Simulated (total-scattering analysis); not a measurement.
# Isotope substitution in liquid (Ni₀.₅₀,Sr₀.₅₀)O

512 atoms of liquid (Ni₀.₅₀,Sr₀.₅₀)O at 3250 K were simulated by classical molecular dynamics, Morse and Coulomb pair potential with partial charges (Pedone, Malavasi, Menziani, Cormack and Segre, J. Phys. Chem. B 110, 11780 (2006)). The density is 3.12 g/cm³. All curves are averages over 5.2 ps. F(Q) was worked out twice from the same atoms, with all Ni as ⁵⁸Ni and as ⁶²Ni.

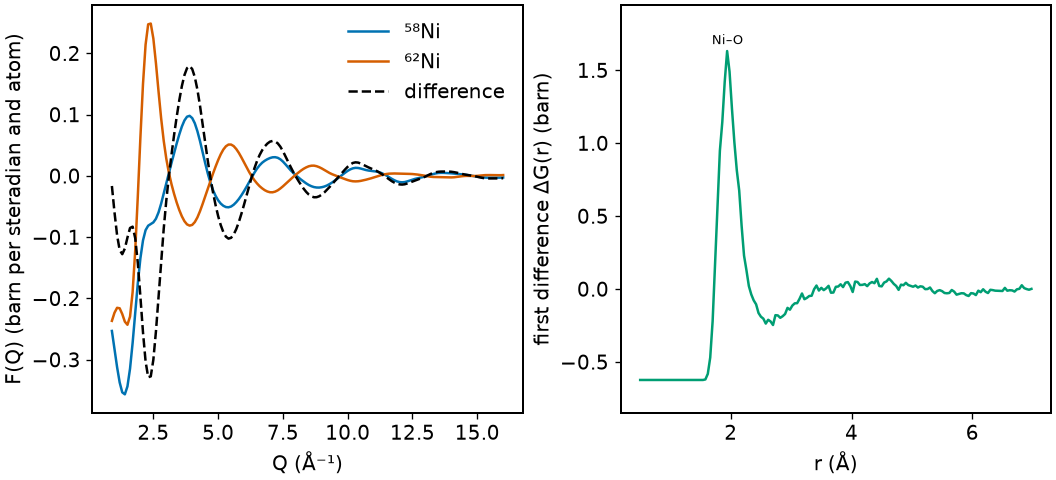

⁵⁸Ni scatters neutrons with a length of 14.40 fm, ⁶²Ni with −8.70 fm. All other atoms scatter as before, so in the difference of the two F(Q) every pair without Ni cancels. What is left weighs Ni–O with 54 %, Sr–Ni with 32 % and Ni–Ni with 13 %. The right panel shows the same difference by distance, taken straight from the pair functions: a peak at 1.94 Å for Ni–O. The negative length of ⁶²Ni turns the waves of its pairs with other elements upside down.

Measured cost: 2.4 min on 1 thread of Arm Neoverse V1, shared host (LAMMPS, dynamics of 58500 steps in all, Sr127Ni129O256, 512 atoms).
